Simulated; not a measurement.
**Single-point calculation of C₂H₉ClGaP**

The run: single-point calculation of C₂H₉ClGaP, SMILES [CH3][Ga-]([CH3])([PH3+])[Cl]. Method and program: RKS PBE0-D4/def2-TZVPP.

The geometry comes from this level: PBE0-D4/def2-TZVP.

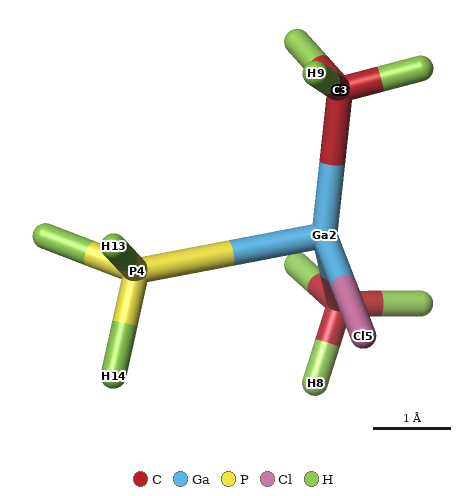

Fig. 1: The structure (stick view, seen at a tilt; atoms are numbered from 1 in the order of the input). Sticks mark near contacts.

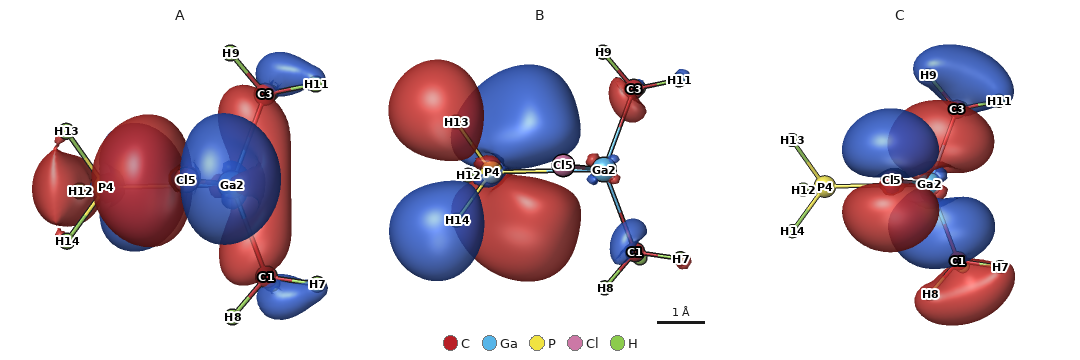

Fig. 2: Three frontier orbitals at ±0.08 Å⁻³ᐟ² (blue and red are the two phases). A is the HOMO−1 (−7.83 eV). C is the HOMO (−7.35 eV). Its weight (Hirshfeld) is mainly on Cl5 (35 %), C1 (20 %), C3 (20 %) and Ga2 (15 %). B is the LUMO (−0.15 eV). By Hirshfeld shares it lies mainly on P4 (50 %), H13 (15 %) and H14 (15 %). The HOMO–LUMO gap is 7.20 eV between the orbital energies.

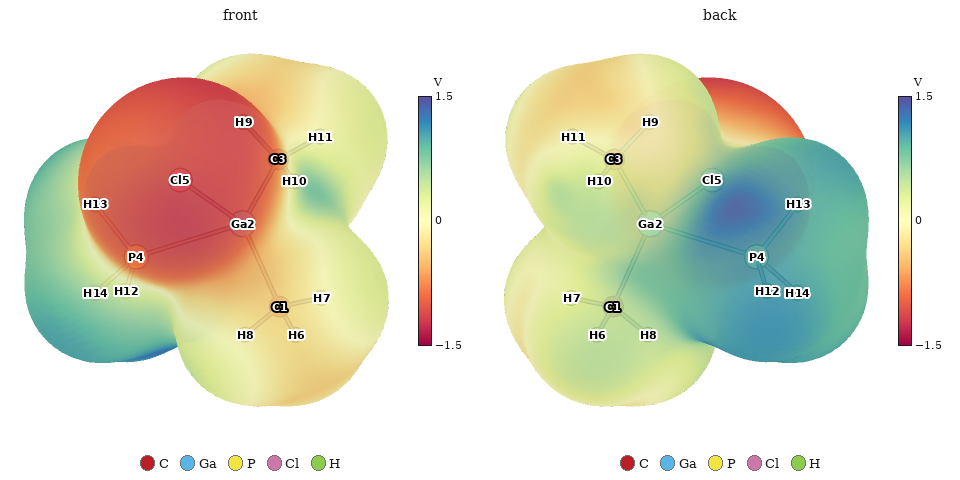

Fig. 3: The molecular electrostatic potential painted on the density surface at 0.001 e/bohr³, seen at a tilt and from behind; the colour scale runs from red (negative) to blue (positive).

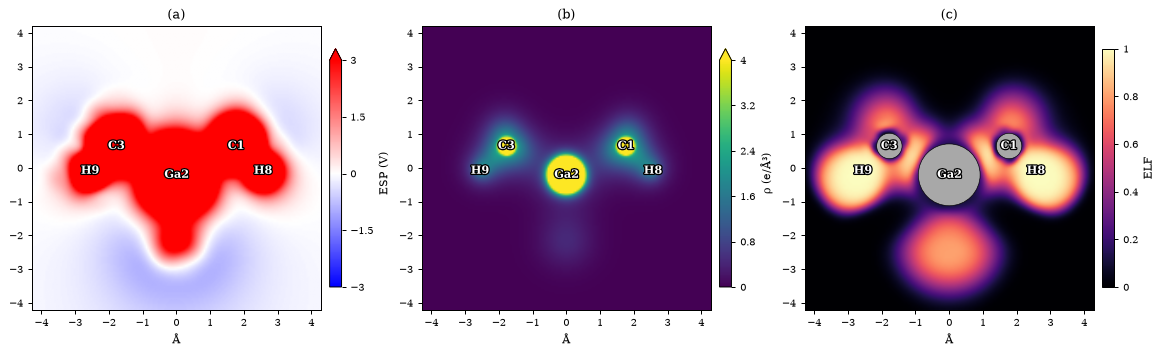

Fig. 4: (a) molecular electrostatic potential; (b) total electron density; (c) ELF on the plane of atoms C1, Ga2 and C3. Grey discs, where drawn, cover atomic cores. C–Ga (1.97 Å): ρ is about 0.78 e/Å³ halfway; the ELF peaks at about 0.95 in the valence shell of C, 0.7 Å from its nucleus, and is about 0.55 at the midpoint.

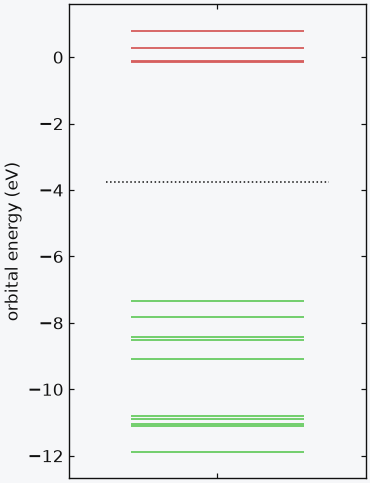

Fig. 5: Orbital energies near the frontier; the dotted line parts filled from empty levels, and levels within 0.02 eV of each other stand side by side. Highest filled −7.35 eV, lowest empty −0.15 eV, 7.20 eV apart.

The input and output of the run follow.

## Input file
```yaml
crystal:
  periodic: [false, false, false]
  atoms:
    - {symbol: C, position_ang: [-1.809337, 1.060336, 0.179316]}
    - {symbol: Ga, position_ang: [0.082412, 0.634794, -0.161765]}
    - {symbol: C, position_ang: [1.621181, 0.829209, 1.050969]}
    - {symbol: P, position_ang: [0.036546, -1.906162, -0.644887]}
    - {symbol: Cl, position_ang: [0.642987, 0.864650, -2.304797]}
    - {symbol: H, position_ang: [-2.155762, 0.626628, 1.120154]}
    - {symbol: H, position_ang: [-1.931530, 2.144381, 0.244588]}
    - {symbol: H, position_ang: [-2.444000, 0.701158, -0.632185]}
    - {symbol: H, position_ang: [2.514757, 0.369509, 0.626062]}
    - {symbol: H, position_ang: [1.422173, 0.382967, 2.027978]}
    - {symbol: H, position_ang: [1.831555, 1.890703, 1.203624]}
    - {symbol: H, position_ang: [-0.258277, -2.992277, 0.211710]}
    - {symbol: H, position_ang: [1.248197, -2.386483, -1.178356]}
    - {symbol: H, position_ang: [-0.814001, -2.248612, -1.713808]}
basis:
  gaussian: {orbitals: def2-TZVPP}
hamiltonian: {xc: pbe0, dispersion: d4}
output: {orbitals: {seedname: orbitals}}
```

Command:
```bash
dft run in.yaml --threads 4 --pin off --events-out ev --progress --plain --max-ram 11315MiB
```

## Log
```
Functional definition: PBE0
  name "PBE0"
  cite "Adamo & Barone, J. Chem. Phys. 110, 6158 (1999) doi:10.1063/1.478522"
  cite "Perdew, Burke & Ernzerhof, Phys. Rev. Lett. 77, 3865 (1996) doi:10.1103/PhysRevLett.77.3865"
  parent pbe
  parameter a = 0.25
  parameter kappa = 0.804
  parameter beta = 0.06672455060314922
  exchange = (1 - a)*pbe_x(kappa = kappa, mu = beta*pi^2/3) + a*exact_x
  correlation = pbe_c(beta = beta)
1929 factors; their error is unknown
mean field evaluation 1: about -76384.6009 eV, gradient 7.4e1 eV
mean field evaluation 2: about -76379.3363 eV, gradient 8.5e1 eV
mean field evaluation 4: about -76396.2908 eV, gradient 3.6e0 eV
mean field evaluation 8: about -76396.3079 eV, gradient 4.6e-2 eV
mean field evaluation 16: about -76396.5174 eV, gradient 5.5e-5 eV
mean field -76396.51742949 eV, -2807.5202321142 hartree, gradient 5.5e-5 eV, S^2 0.000000; 0 other end points of the search recorded, 0 dependent functions left out
reference -76396.51746947 eV, -2807.5202335835 hartree; 42, 42 occupied and 278, 278 virtual orbitals, 1929 factors
Total energy: -76396.83678010 eV, -2807.5319680328 hartree
```

## Key numbers

```json
{"quantity": "outcome", "value": "converged"}
{"quantity": "total energy", "value": "−76396.8368 eV"}
{"quantity": "mean-field energy", "value": "−76396.5175 eV"}
{"quantity": "dispersion energy", "value": "−0.3193 eV"}
{"quantity": "SCF solution under orbital rotations", "value": "stable"}
{"quantity": "HOMO", "value": "−7.35 eV"}
{"quantity": "LUMO", "value": "−0.15 eV"}
{"quantity": "hardware", "value": "4 threads of Arm Neoverse V2, 23 GiB of memory available, shared host"}
{"quantity": "wall time", "value": "8 s (CPU time 29 s)"}
{"quantity": "peak memory", "value": "1.3 GiB"}
```
